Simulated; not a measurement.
The site moment computed for FeAs (Westerveldite), space group Pnma.

Level of theory: PBEsol; plane-wave spin-polarised DFT, collinear, default PAW files, self-consistent single point. Settings: cutoff 420 eV, 8×14×8 k-mesh, Fermi-Dirac occupations, smearing width 0.1 eV, search for lower states off, initial order ferro ++++, supercell matrix ([1, 0, 0], [0, 1, 0], [0, 0, 1]), start orbitals atoms, PAW set soft 2, starting moments 2.8 2.8 2.8 2.8 0 0 0 0 μB. The run is spin-polarised, with a total moment of 2.79 μB a cell. Functional: PBEsol. The state is ferromagnetic and need not be the lowest. The cell is a database entry; whether it is the phase that this substance takes at low temperature was not checked, so the results belong to this structure alone. The program's own search for lower states was off in the run that this rests on.

The database entry behind the starting cell differs from later determinations by our own check (old inner coordinates), so it need not match the best structure at ambient conditions.

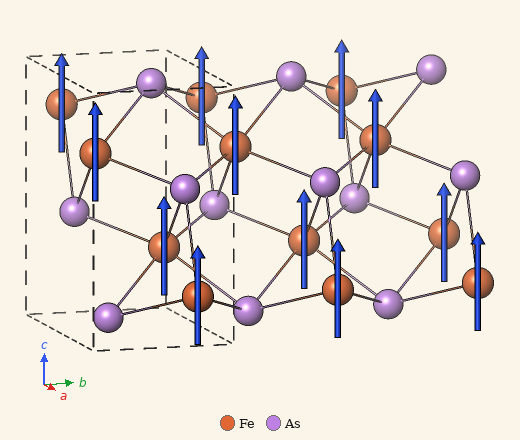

Site moment as arrows, the longest 0.746 μB. Up and down stand for the sign. Arrows give size and sign along the axis of quantisation, drawn up and down the page. 1×3×1 cells are drawn.

**Question.** Read off the main features.

The site moments add up to 2.85 μB, near the cell's 2.79 μB; the space between the atoms is polarised against them. Symmetry leaves 2 kinds of site among the 8 atoms, and equivalent atoms carry values of equal size. Of the site moment by atom, the largest in size is 0.746 μB, on Fe1.

Cost of the run (SCF, PBEsol, spin-polarised, FeAs, 8 atoms, k-mesh 8×14×8, cutoff 420 eV): 2.2 min of wall time on 4 threads of Arm Neoverse V2, shared host.

[Hosts, paths, dates, database ids (printed as entryN), source tags and the programs' standing remarks are cut or masked in the printed files.]

[Where a cell is said to come from a database of computed structures, the database is the Materials Project.]
